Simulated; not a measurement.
**C₁₁H₂₁AgS: trial inputs and their diagnosis**

3 inputs were typed for C₁₁H₂₁AgS. Each is run as it stands; the log then has to tell whether the result can be used.

Program: an electronic-structure code, Gaussian basis. Level of theory: the settings change from run to run. These are calculated values, not measurements.

8 further runs of the same task are left out: 4 that didn't finish, 4 set aside as unsound or not needed.

## (1) The molecule

The structure was relaxed beforehand with PBE-D4/def2-SVP. Ag takes a core potential in def2 sets; no spin-orbit term is included.

34 atoms, charge 0, spin multiplicity 1.

Atoms are counted from 1 here; the program's logs count them from 0.

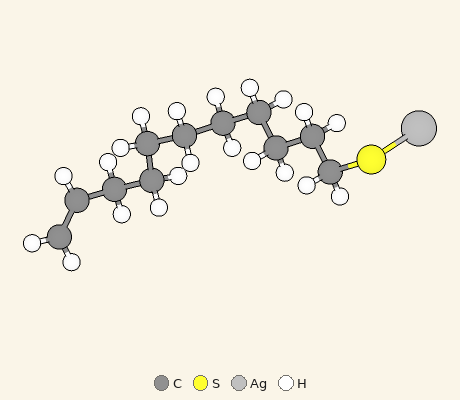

The structure; carbon grey, sulfur yellow, silver light grey, hydrogen white.

## (2) Try 1

in.yaml

```yaml
crystal:
  periodic: [false, false, false]
  atoms:
    - {symbol: C, position_ang: [-5.752539, -0.638211, 0.623908]}
    - {symbol: C, position_ang: [-4.872280, 0.046773, -0.128570]}
    - {symbol: C, position_ang: [-3.922717, -0.565300, -1.121769]}
    - {symbol: C, position_ang: [-2.434869, -0.469727, -0.724030]}
    - {symbol: C, position_ang: [-1.888528, 0.959425, -0.624181]}
    - {symbol: C, position_ang: [-0.416150, 1.046751, -0.198159]}
    - {symbol: C, position_ang: [0.582367, 0.463072, -1.206117]}
    - {symbol: C, position_ang: [2.056055, 0.639001, -0.814607]}
    - {symbol: C, position_ang: [2.486557, -0.146918, 0.429380]}
    - {symbol: C, position_ang: [3.969772, 0.024570, 0.773880]}
    - {symbol: C, position_ang: [4.405588, -0.784859, 1.993650]}
    - {symbol: S, position_ang: [6.136775, -0.519050, 2.549037]}
    - {symbol: Ag, position_ang: [7.372852, -1.043649, 0.635775]}
    - {symbol: H, position_ang: [-6.415341, -0.133503, 1.344546]}
    - {symbol: H, position_ang: [-5.846150, -1.735283, 0.543645]}
    - {symbol: H, position_ang: [-4.821893, 1.145436, -0.010345]}
    - {symbol: H, position_ang: [-4.190487, -1.632632, -1.272578]}
    - {symbol: H, position_ang: [-4.054689, -0.064658, -2.108780]}
    - {symbol: H, position_ang: [-2.288117, -0.987936, 0.250040]}
    - {symbol: H, position_ang: [-1.842648, -1.042496, -1.469754]}
    - {symbol: H, position_ang: [-2.021260, 1.471454, -1.605104]}
    - {symbol: H, position_ang: [-2.499001, 1.536643, 0.102856]}
    - {symbol: H, position_ang: [-0.299835, 0.541433, 0.786304]}
    - {symbol: H, position_ang: [-0.154382, 2.113592, -0.020296]}
    - {symbol: H, position_ang: [0.378895, -0.620092, -1.359744]}
    - {symbol: H, position_ang: [0.410396, 0.944521, -2.194607]}
    - {symbol: H, position_ang: [2.268434, 1.720697, -0.654882]}
    - {symbol: H, position_ang: [2.698074, 0.331207, -1.669465]}
    - {symbol: H, position_ang: [2.262774, -1.227354, 0.274631]}
    - {symbol: H, position_ang: [1.874277, 0.163326, 1.304771]}
    - {symbol: H, position_ang: [4.202200, 1.097251, 0.949486]}
    - {symbol: H, position_ang: [4.597304, -0.279962, -0.097093]}
    - {symbol: H, position_ang: [3.802115, -0.485871, 2.880284]}
    - {symbol: H, position_ang: [4.216453, -1.867650, 1.837910]}
basis:
  gaussian: {orbitals: def2-mTZVPP, fitting: {mean_field: cc-pVTZ-jkfit}}
hamiltonian: {xc: {name: BLYP}, pseudopotentials: {relativity: none}}
scf: {omitted_lower_state_checks: [starts]}
```

The run is started by

```sh
dft run in.yaml --threads 6 --pin off --events-out ev --progress --plain --max-ram 7833MiB
```

What it wrote:

```text
Functional definition: BLYP
  name "BLYP"
  cite "Becke, Phys. Rev. A 38, 3098 (1988) doi:10.1103/PhysRevA.38.3098"
  cite "Lee, Yang & Parr, Phys. Rev. B 37, 785 (1988) doi:10.1103/PhysRevB.37.785"
  parameter beta = 0.0042
  parameter a = 0.04918
  parameter b = 0.132
  parameter c = 0.2533
  parameter d = 0.349
  exchange = b88_x(beta = beta)
  correlation = lyp_c(a = a, b = b, c = c, d = d)
these checks for a lower state are left out or cut short: starts
Error: <dir> the basis set cc-pVTZ-JKFIT has no functions for Ag
```

Wall time 0.15 s (6 threads of Arm Neoverse N1, shared host).

What is wrong: The program refused the input. The fitting set named has no entry for an element of this molecule. Cure: leave the fitting key out, or name a set that covers all elements and suits the basis.

## (3) Try 2

in.yaml

```yaml
crystal:
  periodic: [false, false, false]
  atoms:
    - {symbol: C, position_ang: [-5.752539, -0.638211, 0.623908]}
    - {symbol: C, position_ang: [-4.872280, 0.046773, -0.128570]}
    - {symbol: C, position_ang: [-3.922717, -0.565300, -1.121769]}
    - {symbol: C, position_ang: [-2.434869, -0.469727, -0.724030]}
    - {symbol: C, position_ang: [-1.888528, 0.959425, -0.624181]}
    - {symbol: C, position_ang: [-0.416150, 1.046751, -0.198159]}
    - {symbol: C, position_ang: [0.582367, 0.463072, -1.206117]}
    - {symbol: C, position_ang: [2.056055, 0.639001, -0.814607]}
    - {symbol: C, position_ang: [2.486557, -0.146918, 0.429380]}
    - {symbol: C, position_ang: [3.969772, 0.024570, 0.773880]}
    - {symbol: C, position_ang: [4.405588, -0.784859, 1.993650]}
    - {symbol: S, position_ang: [6.136775, -0.519050, 2.549037]}
    - {symbol: Ag, position_ang: [7.372852, -1.043649, 0.635775]}
    - {symbol: H, position_ang: [-6.415341, -0.133503, 1.344546]}
    - {symbol: H, position_ang: [-5.846150, -1.735283, 0.543645]}
    - {symbol: H, position_ang: [-4.821893, 1.145436, -0.010345]}
    - {symbol: H, position_ang: [-4.190487, -1.632632, -1.272578]}
    - {symbol: H, position_ang: [-4.054689, -0.064658, -2.108780]}
    - {symbol: H, position_ang: [-2.288117, -0.987936, 0.250040]}
    - {symbol: H, position_ang: [-1.842648, -1.042496, -1.469754]}
    - {symbol: H, position_ang: [-2.021260, 1.471454, -1.605104]}
    - {symbol: H, position_ang: [-2.499001, 1.536643, 0.102856]}
    - {symbol: H, position_ang: [-0.299835, 0.541433, 0.786304]}
    - {symbol: H, position_ang: [-0.154382, 2.113592, -0.020296]}
    - {symbol: H, position_ang: [0.378895, -0.620092, -1.359744]}
    - {symbol: H, position_ang: [0.410396, 0.944521, -2.194607]}
    - {symbol: H, position_ang: [2.268434, 1.720697, -0.654882]}
    - {symbol: H, position_ang: [2.698074, 0.331207, -1.669465]}
    - {symbol: H, position_ang: [2.262774, -1.227354, 0.274631]}
    - {symbol: H, position_ang: [1.874277, 0.163326, 1.304771]}
    - {symbol: H, position_ang: [4.202200, 1.097251, 0.949486]}
    - {symbol: H, position_ang: [4.597304, -0.279962, -0.097093]}
    - {symbol: H, position_ang: [3.802115, -0.485871, 2.880284]}
    - {symbol: H, position_ang: [4.216453, -1.867650, 1.837910]}
basis:
  gaussian: {orbitals: def2-mTZVP}
magnetization: {spin_polarized: true, initial_magnetization: 1}
hamiltonian: {xc: {name: PBE-QIDH}}
```

Same command.

What it wrote:

```text
Error: a molecule whose nuclei and cores have a total charge of 122 cannot have a net charge of 0 together with 1 unpaired electrons
```

Wall time 0.05 s (6 threads of Arm Neoverse N1, shared host).

**Diagnosis.** Refused before any calculation. The number of unpaired electrons doesn't fit the electron count. Cure: make charge and initial_magnetization agree: an even electron count takes an even number of unpaired electrons.

## (4) Try 3

in.yaml

```yaml
crystal:
  periodic: [false, false, false]
  atoms:
    - {symbol: C, position_ang: [-5.752539, -0.638211, 0.623908]}
    - {symbol: C, position_ang: [-4.872280, 0.046773, -0.128570]}
    - {symbol: C, position_ang: [-3.922717, -0.565300, -1.121769]}
    - {symbol: C, position_ang: [-2.434869, -0.469727, -0.724030]}
    - {symbol: C, position_ang: [-1.888528, 0.959425, -0.624181]}
    - {symbol: C, position_ang: [-0.416150, 1.046751, -0.198159]}
    - {symbol: C, position_ang: [0.582367, 0.463072, -1.206117]}
    - {symbol: C, position_ang: [2.056055, 0.639001, -0.814607]}
    - {symbol: C, position_ang: [2.486557, -0.146918, 0.429380]}
    - {symbol: C, position_ang: [3.969772, 0.024570, 0.773880]}
    - {symbol: C, position_ang: [4.405588, -0.784859, 1.993650]}
    - {symbol: S, position_ang: [6.136775, -0.519050, 2.549037]}
    - {symbol: Ag, position_ang: [7.372852, -1.043649, 0.635775]}
    - {symbol: H, position_ang: [-6.415341, -0.133503, 1.344546]}
    - {symbol: H, position_ang: [-5.846150, -1.735283, 0.543645]}
    - {symbol: H, position_ang: [-4.821893, 1.145436, -0.010345]}
    - {symbol: H, position_ang: [-4.190487, -1.632632, -1.272578]}
    - {symbol: H, position_ang: [-4.054689, -0.064658, -2.108780]}
    - {symbol: H, position_ang: [-2.288117, -0.987936, 0.250040]}
    - {symbol: H, position_ang: [-1.842648, -1.042496, -1.469754]}
    - {symbol: H, position_ang: [-2.021260, 1.471454, -1.605104]}
    - {symbol: H, position_ang: [-2.499001, 1.536643, 0.102856]}
    - {symbol: H, position_ang: [-0.299835, 0.541433, 0.786304]}
    - {symbol: H, position_ang: [-0.154382, 2.113592, -0.020296]}
    - {symbol: H, position_ang: [0.378895, -0.620092, -1.359744]}
    - {symbol: H, position_ang: [0.410396, 0.944521, -2.194607]}
    - {symbol: H, position_ang: [2.268434, 1.720697, -0.654882]}
    - {symbol: H, position_ang: [2.698074, 0.331207, -1.669465]}
    - {symbol: H, position_ang: [2.262774, -1.227354, 0.274631]}
    - {symbol: H, position_ang: [1.874277, 0.163326, 1.304771]}
    - {symbol: H, position_ang: [4.202200, 1.097251, 0.949486]}
    - {symbol: H, position_ang: [4.597304, -0.279962, -0.097093]}
    - {symbol: H, position_ang: [3.802115, -0.485871, 2.880284]}
    - {symbol: H, position_ang: [4.216453, -1.867650, 1.837910]}
basis:
  gaussian: {orbitals: def2-SVPD}
hamiltonian: {xc: {name: HF}}
correlation: {active_space: {window: {electrons: 3, orbitals: 2}}}
output: {forces: true}
```

Same command.

What it wrote:

```text
Functional definition: HF
  name "HF"
  cite "Fock, Z. Phys. 61, 126 (1930) doi:10.1007/BF01340294"
  parent pbe
  exchange = exact_x
  correlation = 0
4461 factors; integrals over basis functions are off by at most 1.1e-3 eV
mean field evaluation 1: about -26439.7789 eV, gradient 5.1e1 eV
mean field evaluation 2: about -26440.5649 eV, gradient 5.1e1 eV
mean field evaluation 4: about -26448.5041 eV, gradient 6.5e0 eV
mean field evaluation 8: about -26448.6828 eV, gradient 5.3e-1 eV
mean field evaluation 16: about -26448.6882 eV, gradient 2.3e-6 eV
mean field -26448.68816576 eV, -971.9713625269 hartree, gradient 2.3e-6 eV, S^2 0.000000; 0 other end points of the search recorded, 0 dependent functions left out
reference -26448.68816576 eV, -971.9713625269 hartree; 61, 61 occupied and 388, 388 virtual orbitals, 4461 factors
Error: 3 electrons in 2 orbitals form no window around the highest filled level of the reference
```

Run time: 40 s. Hardware: 6 threads of Arm Neoverse N1, shared host; peak memory 3.7 GiB.

Diagnosis: The run stopped with an error. The active space doesn't fit the electrons. To mend it, choose a window whose electrons and orbitals fit the reference.

## (5) Summary

```
try                level                ended                                                               cause    time
  1     BLYP/def2-mTZVPP              refused  the fitting set named has no entry for an element of this molecule  0.15 s
  2  PBE-QIDH/def2-mTZVP              refused     the number of unpaired electrons doesn't fit the electron count  0.05 s
  3         HF/def2-SVPD  stopped by an error                          the active space doesn't fit the electrons    40 s
```

In words: 2 refused, 1 stopped by an error. A refusal costs next to no computing time.
